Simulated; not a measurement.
Molecular dynamics, with input and output: LaZn2 (part 1 of 4)

- system: LaZn2 (disordered cell, 18 atoms in the cell)
- method: DFT PBE, scalar-relativistic, plane waves, PAW, no spin polarisation

The structure derives from an entry of the Crystallography Open Database. It belongs to a series of runs on one base structure; here: quench, thermostat set-point from 2040 to 300 K. Figures and captions count atoms from 1; the log counts them from 0 in places.

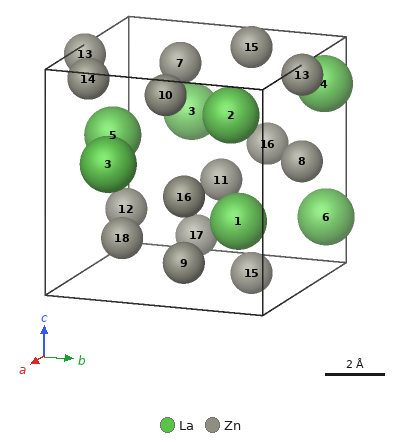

Figure 1. The input geometry (spheres-only view of the cell of the calculation, seen slightly off an axis; atoms are numbered from 1 in the order of the input).

### Input file
```yaml
crystal:
  lattice:
    - [7.914388021, 0.0, 0.0]
    - [0.0, 7.914388021, 0.0]
    - [0.0, 0.0, 7.914388021]
  atoms:
    - { symbol: La, position: [0.6192468046, 0.7421354744, 0.3051905887] }
    - { symbol: La, position: [0.6418660634, 0.7163459798, 0.778308353] }
    - { symbol: La, position: [0.0281455695, 0.3005974195, 0.6134708239] }
    - { symbol: La, position: [0.1171860985, 0.9448507174, 0.8152350628] }
    - { symbol: La, position: [0.6102055845, 0.1607067366, 0.6333164218] }
    - { symbol: La, position: [0.0930459616, 0.9434470071, 0.2196551561] }
    - { symbol: Zn, position: [0.3862911274, 0.3856836469, 0.9200745096] }
    - { symbol: Zn, position: [0.3752888135, 0.9401912744, 0.5314037699] }
    - { symbol: Zn, position: [0.9606636315, 0.622063378, 0.1906413589] }
    - { symbol: Zn, position: [0.8692799744, 0.5036029633, 0.9011229656] }
    - { symbol: Zn, position: [0.2727093284, 0.5300811071, 0.3895006556] }
    - { symbol: Zn, position: [0.4155317392, 0.1480951796, 0.2590026561] }
    - { symbol: Zn, position: [0.4749737023, 0.9804392891, 0.9419321803] }
    - { symbol: Zn, position: [0.8265262829, 0.1317894709, 0.9302876898] }
    - { symbol: Zn, position: [0.3588542115, 0.7025643858, 0.0120915656] }
    - { symbol: Zn, position: [0.9967844837, 0.6372800266, 0.4938080507] }
    - { symbol: Zn, position: [0.1098452067, 0.3537849497, 0.0887092504] }
    - { symbol: Zn, position: [0.8260731431, 0.2868366926, 0.238174471] }
basis:
  ecutwfc: 420
kpoints:
  mp_grid: { grid: [1, 1, 1] }
hamiltonian:
  xc: pbe
scf:
  occupations: { method: gaussian, width: 0.1 }
  convergence: { dr2_threshold: 1.0e-06 }
output:
  forces: true
  stress: true
  eigenvalues: true
md:
  timestep: 3.0
  n_steps: 240
  ensemble: nvt_langevin
  friction: 0.04
  temperature: 2040
  initial_velocities: maxwell_boltzmann
  seed: 265810
  temperature_schedule: [{ n_steps: 240, end_temperature: 300 }]
```

Run as:
```bash
dft run input.yaml --threads 8 --pin off --max-ram 14336MiB --backend cpu --events-out ev --progress --plain --runs-dir out
```

### Log
```
Warning: md: disabling space-group detection — thermal motion breaks the input geometry's symmetry, so no spatial operation reduces the k-mesh or symmetrises the density; time reversal is kept, so that k and −k are solved as one point where they differ and the mesh holds both, and exact exchange and, on two spinor components, a DFT+U term hold to it where the run has them: on two components no moment then forms, and a state that bears one, which a typed moment (crystal.atoms[].spin; refused beside efield: under a hybrid functional) reaches, can lie lower, under hf by electronvolts; crystal.symmetry.detect: false (a key that needs symmetry detection or time reversal refuses this as the deck is read) with time_reversal: false beside it drops time reversal too
Warning: scf.convergence.dr2_threshold = 1e-6 eV is looser than this run's default, which is 1e-7 eV or tighter. The error in the forces grows as the threshold's square root, so leave the key out unless less accurate forces are enough
Warning: output.stress: scf.convergence.dr2_threshold = 1e-6 eV is looser than the 1.8e-9 eV advised for a printed stress (1e-10 eV for each atom of the cell: 18). What an SCF threshold leaves in a stress goes as its square root, and in the free energy as the threshold itself, and one threshold admits the most on a small cell: of the crystals measured, under no hybrid functional and no lock of the moments, on runs that ended without the residual-converged pass, on stresses that held no estimate of that error, the worst erred by over 100 MPa in a component at 1e-7 eV an atom and by under 5 at 1e-10. Set scf.convergence.dr2_threshold to 1.8e-9 eV or tighter. The threshold is an SCF's pass mark: one that does not reach it within its budget of iterations ends unconverged, or closes short of it on a stop that the run arms, and scf.convergence.dr2_threshold's page says what that costs each kind of run
Engine: dft, aarch64-unknown-linux-gnu
Pseudopotentials: kind: paw
Pseudopotential: La, paw, valence charge 11, recommended cutoff 420 eV (normal), La.paw
Pseudopotential: Zn, paw, valence charge 12, recommended cutoff 420 eV (normal), Zn.paw
Functional definition: PBE
  parameter kappa = 0.804
  parameter beta = 0.06672455060314922
  exchange = pbe_x(kappa = kappa, mu = beta*pi^2/3)
  correlation = pbe_c(beta = beta)
Crystal: 18 atoms, lattice volume = 495.738 Å³
Basis set: ecut = 420 eV, 9771 PW (Γ), exchange–correlation on 108×108×108 points (8 copies of the dense FFT grid, shifted against one another)
Bands: 126, of which v1, the nominal top of the filled ones, is band 105 counted from 1 (104 counted from 0)
Symmetry: 1 space group operations
k-points: 1
Non-local potential: La, projectors of the file, l = 0: 3, l = 1: 2, l = 2: 2, l = 3: 3
Non-local potential: Zn, projectors of the file, l = 0: 2, l = 1: 2, l = 2: 3, l = 3: 1
PAW form: soft (Blöchl's): semilocal exchange-correlation on the pseudo side does not see the compensation charge
PAW one-centre angular grid: La, 590 points (default); XC on 64 Gauss nodes
PAW one-centre angular grid: Zn, 590 points (default); XC on 64 Gauss nodes
Initial density: superposition of atomic densities (neutral atoms: chi_scale 0, normalization atom), corrected by the library's trained network
Initial wavefunctions: pseudopotential atomic-orbital guess
Functional: x = pbe(κ = 0.804, μ = 0.2195149727645171), c = pbe(β = 0.06672455060314922)
SCF iter   1: F=—  HF=-77328.737788 eV  |F-HF|=—  |Δ(HF+E_count)|=         —  Δρ=8.26e-3  dr2=1.06e0  ethr=1.77e-3  ⟨swp⟩=13.0  Hψ=819  notcnv=0
preconditioner: auto → Resta (q_TF=auto, 2.364 Å⁻¹)  ε∞=8.0  [insulator: Δε(μ)=0.149 eV  Ē_g=8.893 eV  σ=0.100 eV  W_gap=0.71  n_scr=92 (ndim 8)  ℏωp=23.5 eV  f_vac=0.000  D(μ)=13.27/eV (n_scr^D=80)  ε∞_Penn≈8.0]
SCF iter   2: F=—  HF=-77328.617591 eV  |F-HF|=—  |Δ(HF+E_count)|=   1.20e-1  Δρ=4.63e-3  dr2=2.01e-1  ethr=5.03e-4  ⟨swp⟩=3.0  Hψ=167  notcnv=0  defer=13
preconditioner: auto → Kerker (q_TF=auto, 2.364 Å⁻¹)  [metal: Δε(μ)=0.085 eV  Ē_g=8.841 eV  σ=0.100 eV  W_gap=0.45  n_scr=92 (ndim 8)  ℏωp=23.5 eV  f_vac=0.000  D(μ)=19.81/eV (n_scr^D=170)]
SCF iter   3: F=—  HF=-77328.596808 eV  |F-HF|=—  |Δ(HF+E_count)|=   2.08e-2  Δρ=2.80e-3  dr2=7.84e-2  ethr=9.58e-5  ⟨swp⟩=2.0  Hψ=127  notcnv=0  defer=13
SCF iter   4: F=—  HF=-77328.592842 eV  |F-HF|=—  |Δ(HF+E_count)|=   3.97e-3  Δρ=2.15e-3  dr2=2.10e-2  ethr=3.73e-5  ⟨swp⟩=2.0  Hψ=219  notcnv=0  defer=13
SCF iter   5: F=—  HF=-77328.585336 eV  |F-HF|=—  |Δ(HF+E_count)|=   7.51e-3  Δρ=5.84e-4  dr2=2.83e-3  ethr=1.00e-5  ⟨swp⟩=2.0  Hψ=217  notcnv=0  defer=13
SCF iter   6: F=—  HF=-77328.585090 eV  |F-HF|=—  |Δ(HF+E_count)|=   2.45e-4  Δρ=2.15e-4  dr2=3.99e-4  ethr=1.35e-6  ⟨swp⟩=2.0  Hψ=193  notcnv=0  defer=13
SCF iter   7: F=—  HF=-77328.585538 eV  |F-HF|=—  |Δ(HF+E_count)|=   4.48e-4  Δρ=1.45e-4  dr2=1.15e-4  ethr=1.90e-7  ⟨swp⟩=2.0  Hψ=196  notcnv=0  defer=13
SCF iter   8: F=—  HF=-77328.585523 eV  |F-HF|=—  |Δ(HF+E_count)|=   1.55e-5  Δρ=8.78e-5  dr2=3.44e-5  ethr=5.47e-8  ⟨swp⟩=2.0  Hψ=195  notcnv=0  defer=13
SCF iter   9: F=—  HF=-77328.585514 eV  |F-HF|=—  |Δ(HF+E_count)|=   8.92e-6  Δρ=2.18e-5  dr2=5.28e-6  ethr=1.64e-8  ⟨swp⟩=2.0  Hψ=217  notcnv=0  defer=13
SCF iter  10: F=—  HF=-77328.585514 eV  |F-HF|=—  |Δ(HF+E_count)|=   6.89e-7  Δρ=1.30e-5  dr2=1.37e-6  ethr=2.52e-9  ⟨swp⟩=2.0  Hψ=219  notcnv=0  defer=13
SCF iter  11: F=-77328.585513 eV  HF=-77328.585515 eV  |F-HF|=1.09e-6  |Δ(HF+E_count)|=   2.50e-7  Δρ=1.36e-5  dr2=6.64e-7  ethr=4.76e-10  ⟨swp⟩=17.0  Hψ=768  notcnv=0
SCF 1 converged in 11 iterations: F = -77328.585513 eV  dr2 = 6.64e-7
  greatest PAW one-centre occupation: 0.984 electrons in one spin orbital (limit 2), on the Zn atom at site 6 (counted from 0), in its partial waves of l = 2
md step     0: t =     0.00 fs  T =  1926.7 K (target 2040.0 K)  F+E_penalty+E_count = -77328.58551347 eV  E_kin = 4.482737 eV  P_inst = 0.3881 GPa  (11 SCF iters)
Initial density: handed on by an earlier stage of this run
Initial wavefunctions: those handed on with the density
iter 1 solved again at ethr=1.41e-5 eV; its pass at ethr=3.10e-3 eV (dr2=2.96e-2 eV) is discarded
SCF iter   1: F=—  HF=-77328.627063 eV  |F-HF|=—  |Δ(HF+E_count)|=         —  Δρ=1.66e-3  dr2=2.73e-2  ethr=1.41e-5  ⟨swp⟩=3.0  Hψ=746  notcnv=0
preconditioner: auto → Kerker (q_TF=auto, 2.364 Å⁻¹)  [metal: Δε(μ)=0.093 eV  Ē_g=8.834 eV  σ=0.100 eV  W_gap=0.49  n_scr=92 (ndim 8)  ℏωp=23.5 eV  f_vac=0.000  D(μ)=19.04/eV (n_scr^D=170)]
SCF iter   2: F=—  HF=-77328.622851 eV  |F-HF|=—  |Δ(HF+E_count)|=   4.21e-3  Δρ=8.49e-4  dr2=7.80e-3  ethr=1.30e-5  ⟨swp⟩=2.0  Hψ=127  notcnv=0
SCF iter   3: F=—  HF=-77328.621492 eV  |F-HF|=—  |Δ(HF+E_count)|=   1.36e-3  Δρ=5.01e-4  dr2=1.22e-3  ethr=3.71e-6  ⟨swp⟩=2.0  Hψ=206  notcnv=0
SCF iter   4: F=—  HF=-77328.621057 eV  |F-HF|=—  |Δ(HF+E_count)|=   4.35e-4  Δρ=1.72e-4  dr2=2.39e-4  ethr=5.81e-7  ⟨swp⟩=2.0  Hψ=206  notcnv=0
SCF iter   5: F=—  HF=-77328.621389 eV  |F-HF|=—  |Δ(HF+E_count)|=   3.31e-4  Δρ=6.61e-5  dr2=4.07e-5  ethr=1.14e-7  ⟨swp⟩=2.0  Hψ=201  notcnv=0
SCF iter   6: F=—  HF=-77328.621384 eV  |F-HF|=—  |Δ(HF+E_count)|=   4.38e-6  Δρ=2.69e-5  dr2=5.26e-6  ethr=1.94e-8  ⟨swp⟩=2.0  Hψ=171  notcnv=0
SCF iter   7: F=—  HF=-77328.621385 eV  |F-HF|=—  |Δ(HF+E_count)|=   2.38e-7  Δρ=2.58e-5  dr2=2.68e-6  ethr=4.76e-10  ⟨swp⟩=17.0  Hψ=833  notcnv=0
SCF iter   8: F=-77328.621383 eV  HF=-77328.621384 eV  |F-HF|=1.30e-7  |Δ(HF+E_count)|=   1.08e-6  Δρ=6.46e-6  dr2=3.57e-7  ethr=4.76e-10  ⟨swp⟩=3.0  Hψ=522  notcnv=0
SCF 2 converged in 8 iterations: F = -77328.621383 eV  dr2 = 3.57e-7
[... from here on the iterations of each SCF are left out, up to the last one ...]
md step     1: t =     3.00 fs  T =  2105.9 K (target 2036.4 K)  F+E_penalty+E_count = -77328.62138342 eV  E_kin = 4.899645 eV  P_inst = 0.4269 GPa  (8 SCF iters)
[... from here on the SCF iterations and repeated set-up lines of each step are left out, up to the last step ...]
SCF 3 converged in 8 iterations: F = -77328.718156 eV  dr2 = 3.20e-7
md step     2: t =     6.00 fs  T =  1680.8 K (target 2029.1 K)  F+E_penalty+E_count = -77328.71815568 eV  E_kin = 3.910586 eV  P_inst = 0.0901 GPa  (8 SCF iters)
SCF 4 converged in 8 iterations: F = -77328.835183 eV  dr2 = 3.85e-7
md step     3: t =     9.00 fs  T =  1546.4 K (target 2021.9 K)  F+E_penalty+E_count = -77328.83518275 eV  E_kin = 3.598049 eV  P_inst = -0.1221 GPa  (8 SCF iters)
SCF 5 converged in 7 iterations: F = -77328.942501 eV  dr2 = 6.15e-7
md step     4: t =    12.00 fs  T =  1692.8 K (target 2014.6 K)  F+E_penalty+E_count = -77328.94250123 eV  E_kin = 3.938631 eV  P_inst = -0.1810 GPa  (7 SCF iters)
SCF 6 converged in 6 iterations: F = -77329.011639 eV  dr2 = 4.12e-7
md step     5: t =    15.00 fs  T =  1892.7 K (target 2007.4 K)  F+E_penalty+E_count = -77329.01163919 eV  E_kin = 4.403821 eV  P_inst = -0.1785 GPa  (6 SCF iters)
SCF 7 converged in 6 iterations: F = -77329.048716 eV  dr2 = 2.40e-7
md step     6: t =    18.00 fs  T =  2024.7 K (target 2000.1 K)  F+E_penalty+E_count = -77329.04871577 eV  E_kin = 4.710843 eV  P_inst = -0.1856 GPa  (6 SCF iters)
SCF 8 converged in 6 iterations: F = -77329.116648 eV  dr2 = 3.84e-7
md step     7: t =    21.00 fs  T =  1925.7 K (target 1992.9 K)  F+E_penalty+E_count = -77329.11664841 eV  E_kin = 4.480506 eV  P_inst = -0.3336 GPa  (6 SCF iters)
SCF 9 converged in 6 iterations: F = -77329.199236 eV  dr2 = 5.84e-7
md step     8: t =    24.00 fs  T =  1846.5 K (target 1985.6 K)  F+E_penalty+E_count = -77329.19923553 eV  E_kin = 4.296149 eV  P_inst = -0.4679 GPa  (6 SCF iters)
SCF 10 converged in 6 iterations: F = -77329.297199 eV  dr2 = 4.32e-7
md step     9: t =    27.00 fs  T =  2222.4 K (target 1978.4 K)  F+E_penalty+E_count = -77329.29719898 eV  E_kin = 5.170915 eV  P_inst = -0.3716 GPa  (6 SCF iters)
SCF 11 converged in 8 iterations: F = -77329.427362 eV  dr2 = 2.80e-7
md step    10: t =    30.00 fs  T =  2513.5 K (target 1971.1 K)  F+E_penalty+E_count = -77329.42736224 eV  E_kin = 5.848153 eV  P_inst = -0.3377 GPa  (8 SCF iters)
SCF 12 converged in 6 iterations: F = -77329.566899 eV  dr2 = 5.37e-7
md step    11: t =    33.00 fs  T =  2552.0 K (target 1963.9 K)  F+E_penalty+E_count = -77329.56689942 eV  E_kin = 5.937641 eV  P_inst = -0.4435 GPa  (6 SCF iters)
SCF 13 converged in 6 iterations: F = -77329.706869 eV  dr2 = 4.13e-7
md step    12: t =    36.00 fs  T =  2682.0 K (target 1956.6 K)  F+E_penalty+E_count = -77329.70686858 eV  E_kin = 6.240108 eV  P_inst = -0.5300 GPa  (6 SCF iters)
SCF 14 converged in 6 iterations: F = -77329.820870 eV  dr2 = 5.98e-7
md step    13: t =    39.00 fs  T =  2675.2 K (target 1949.4 K)  F+E_penalty+E_count = -77329.82087050 eV  E_kin = 6.224253 eV  P_inst = -0.6666 GPa  (6 SCF iters)
SCF 15 converged in 6 iterations: F = -77329.891747 eV  dr2 = 7.67e-7
md step    14: t =    42.00 fs  T =  2753.8 K (target 1942.1 K)  F+E_penalty+E_count = -77329.89174699 eV  E_kin = 6.407158 eV  P_inst = -0.7008 GPa  (6 SCF iters)
SCF 16 converged in 6 iterations: F = -77329.955271 eV  dr2 = 4.61e-7
md step    15: t =    45.00 fs  T =  2558.0 K (target 1934.9 K)  F+E_penalty+E_count = -77329.95527063 eV  E_kin = 5.951549 eV  P_inst = -0.8520 GPa  (6 SCF iters)
SCF 17 converged in 6 iterations: F = -77330.038583 eV  dr2 = 5.86e-7
md step    16: t =    48.00 fs  T =  2376.0 K (target 1927.6 K)  F+E_penalty+E_count = -77330.03858272 eV  E_kin = 5.528232 eV  P_inst = -1.0048 GPa  (6 SCF iters)
SCF 18 converged in 6 iterations: F = -77330.103200 eV  dr2 = 6.27e-7
md step    17: t =    51.00 fs  T =  2111.7 K (target 1920.4 K)  F+E_penalty+E_count = -77330.10319996 eV  E_kin = 4.913359 eV  P_inst = -1.1736 GPa  (6 SCF iters)
SCF 19 converged in 6 iterations: F = -77330.131256 eV  dr2 = 9.88e-7
md step    18: t =    54.00 fs  T =  2252.3 K (target 1913.1 K)  F+E_penalty+E_count = -77330.13125569 eV  E_kin = 5.240329 eV  P_inst = -1.1093 GPa  (6 SCF iters)
SCF 20 converged in 6 iterations: F = -77330.151642 eV  dr2 = 8.83e-7
md step    19: t =    57.00 fs  T =  2401.4 K (target 1905.9 K)  F+E_penalty+E_count = -77330.15164163 eV  E_kin = 5.587178 eV  P_inst = -1.0332 GPa  (6 SCF iters)
SCF 21 converged in 8 iterations: F = -77330.157818 eV  dr2 = 4.89e-7
md step    20: t =    60.00 fs  T =  2061.4 K (target 1898.6 K)  F+E_penalty+E_count = -77330.15781770 eV  E_kin = 4.796256 eV  P_inst = -1.1789 GPa  (8 SCF iters)
SCF 22 converged in 6 iterations: F = -77330.161923 eV  dr2 = 9.86e-7
md step    21: t =    63.00 fs  T =  1731.8 K (target 1891.4 K)  F+E_penalty+E_count = -77330.16192250 eV  E_kin = 4.029355 eV  P_inst = -1.3158 GPa  (6 SCF iters)
SCF 23 converged in 6 iterations: F = -77330.154558 eV  dr2 = 4.30e-7
md step    22: t =    66.00 fs  T =  1243.9 K (target 1884.1 K)  F+E_penalty+E_count = -77330.15455817 eV  E_kin = 2.894047 eV  P_inst = -1.5328 GPa  (6 SCF iters)
SCF 24 converged in 6 iterations: F = -77330.114163 eV  dr2 = 7.77e-7
md step    23: t =    69.00 fs  T =  1516.0 K (target 1876.9 K)  F+E_penalty+E_count = -77330.11416262 eV  E_kin = 3.527179 eV  P_inst = -1.3492 GPa  (6 SCF iters)
SCF 25 converged in 6 iterations: F = -77330.063427 eV  dr2 = 7.92e-7
md step    24: t =    72.00 fs  T =  1553.6 K (target 1869.6 K)  F+E_penalty+E_count = -77330.06342706 eV  E_kin = 3.614677 eV  P_inst = -1.2757 GPa  (6 SCF iters)
SCF 26 converged in 6 iterations: F = -77330.011464 eV  dr2 = 8.94e-7
md step    25: t =    75.00 fs  T =  1788.5 K (target 1862.4 K)  F+E_penalty+E_count = -77330.01146449 eV  E_kin = 4.161203 eV  P_inst = -1.1071 GPa  (6 SCF iters)
SCF 27 converged in 7 iterations: F = -77329.945628 eV  dr2 = 2.38e-7
md step    26: t =    78.00 fs  T =  1602.8 K (target 1855.1 K)  F+E_penalty+E_count = -77329.94562753 eV  E_kin = 3.729176 eV  P_inst = -1.1428 GPa  (7 SCF iters)
SCF 28 converged in 6 iterations: F = -77329.918762 eV  dr2 = 5.23e-7
md step    27: t =    81.00 fs  T =  1775.2 K (target 1847.9 K)  F+E_penalty+E_count = -77329.91876181 eV  E_kin = 4.130278 eV  P_inst = -1.0439 GPa  (6 SCF iters)
SCF 29 converged in 6 iterations: F = -77329.920396 eV  dr2 = 4.21e-7
md step    28: t =    84.00 fs  T =  2031.4 K (target 1840.6 K)  F+E_penalty+E_count = -77329.92039601 eV  E_kin = 4.726329 eV  P_inst = -0.9319 GPa  (6 SCF iters)
SCF 30 converged in 5 iterations: F = -77329.903975 eV  dr2 = 7.45e-7
md step    29: t =    87.00 fs  T =  2048.8 K (target 1833.4 K)  F+E_penalty+E_count = -77329.90397550 eV  E_kin = 4.766892 eV  P_inst = -0.9185 GPa  (5 SCF iters)
SCF 31 converged in 7 iterations: F = -77329.906122 eV  dr2 = 8.45e-7
md step    30: t =    90.00 fs  T =  2468.9 K (target 1826.1 K)  F+E_penalty+E_count = -77329.90612153 eV  E_kin = 5.744395 eV  P_inst = -0.7294 GPa  (7 SCF iters)
SCF 32 converged in 6 iterations: F = -77329.913184 eV  dr2 = 2.07e-7
md step    31: t =    93.00 fs  T =  2356.8 K (target 1818.9 K)  F+E_penalty+E_count = -77329.91318388 eV  E_kin = 5.483413 eV  P_inst = -0.8209 GPa  (6 SCF iters)
SCF 33 converged in 6 iterations: F = -77329.893302 eV  dr2 = 4.56e-7
md step    32: t =    96.00 fs  T =  2593.2 K (target 1811.6 K)  F+E_penalty+E_count = -77329.89330164 eV  E_kin = 6.033506 eV  P_inst = -0.7096 GPa  (6 SCF iters)
SCF 34 converged in 6 iterations: F = -77329.844127 eV  dr2 = 3.16e-7
md step    33: t =    99.00 fs  T =  2529.1 K (target 1804.4 K)  F+E_penalty+E_count = -77329.84412682 eV  E_kin = 5.884406 eV  P_inst = -0.7232 GPa  (6 SCF iters)
SCF 35 converged in 6 iterations: F = -77329.770805 eV  dr2 = 4.82e-7
md step    34: t =   102.00 fs  T =  2410.4 K (target 1797.1 K)  F+E_penalty+E_count = -77329.77080533 eV  E_kin = 5.608240 eV  P_inst = -0.7473 GPa  (6 SCF iters)
SCF 36 converged in 6 iterations: F = -77329.674890 eV  dr2 = 4.99e-7
md step    35: t =   105.00 fs  T =  2428.2 K (target 1789.9 K)  F+E_penalty+E_count = -77329.67488986 eV  E_kin = 5.649750 eV  P_inst = -0.6905 GPa  (6 SCF iters)
SCF 37 converged in 6 iterations: F = -77329.543077 eV  dr2 = 1.86e-7
md step    36: t =   108.00 fs  T =  2202.7 K (target 1782.6 K)  F+E_penalty+E_count = -77329.54307719 eV  E_kin = 5.124893 eV  P_inst = -0.7272 GPa  (6 SCF iters)
SCF 38 converged in 6 iterations: F = -77329.439099 eV  dr2 = 1.57e-7
md step    37: t =   111.00 fs  T =  1988.4 K (target 1775.4 K)  F+E_penalty+E_count = -77329.43909934 eV  E_kin = 4.626465 eV  P_inst = -0.7832 GPa  (6 SCF iters)
SCF 39 converged in 6 iterations: F = -77329.392648 eV  dr2 = 5.18e-7
md step    38: t =   114.00 fs  T =  1953.8 K (target 1768.1 K)  F+E_penalty+E_count = -77329.39264776 eV  E_kin = 4.545954 eV  P_inst = -0.8068 GPa  (6 SCF iters)
SCF 40 converged in 6 iterations: F = -77329.326956 eV  dr2 = 4.73e-7
md step    39: t =   117.00 fs  T =  1770.2 K (target 1760.9 K)  F+E_penalty+E_count = -77329.32695582 eV  E_kin = 4.118705 eV  P_inst = -0.8854 GPa  (6 SCF iters)
SCF 41 converged in 8 iterations: F = -77329.232434 eV  dr2 = 1.98e-7
md step    40: t =   120.00 fs  T =  1413.0 K (target 1753.6 K)  F+E_penalty+E_count = -77329.23243358 eV  E_kin = 3.287679 eV  P_inst = -1.0211 GPa  (8 SCF iters)
SCF 42 converged in 6 iterations: F = -77329.169567 eV  dr2 = 3.64e-7
md step    41: t =   123.00 fs  T =  1551.6 K (target 1746.4 K)  F+E_penalty+E_count = -77329.16956726 eV  E_kin = 3.610074 eV  P_inst = -0.9359 GPa  (6 SCF iters)
SCF 43 converged in 6 iterations: F = -77329.163143 eV  dr2 = 4.69e-7
md step    42: t =   126.00 fs  T =  1749.5 K (target 1739.1 K)  F+E_penalty+E_count = -77329.16314273 eV  E_kin = 4.070586 eV  P_inst = -0.8654 GPa  (6 SCF iters)
SCF 44 converged in 6 iterations: F = -77329.190323 eV  dr2 = 3.90e-7
md step    43: t =   129.00 fs  T =  1489.4 K (target 1731.9 K)  F+E_penalty+E_count = -77329.19032333 eV  E_kin = 3.465366 eV  P_inst = -1.0564 GPa  (6 SCF iters)
SCF 45 converged in 6 iterations: F = -77329.253370 eV  dr2 = 7.94e-7
md step    44: t =   132.00 fs  T =  1871.6 K (target 1724.6 K)  F+E_penalty+E_count = -77329.25337037 eV  E_kin = 4.354690 eV  P_inst = -0.9568 GPa  (6 SCF iters)
SCF 46 converged in 5 iterations: F = -77329.310993 eV  dr2 = 6.98e-7
md step    45: t =   135.00 fs  T =  1586.3 K (target 1717.4 K)  F+E_penalty+E_count = -77329.31099255 eV  E_kin = 3.690715 eV  P_inst = -1.1818 GPa  (5 SCF iters)
SCF 47 converged in 6 iterations: F = -77329.357904 eV  dr2 = 3.50e-7
```

The PBE dynamics run behind this (18 atoms in its input) needed 8.2 min of wall time on 8 threads of Arm Neoverse N1, with a peak memory of 0.7 GiB. The host was shared, so the time is rough. The program was a development build.
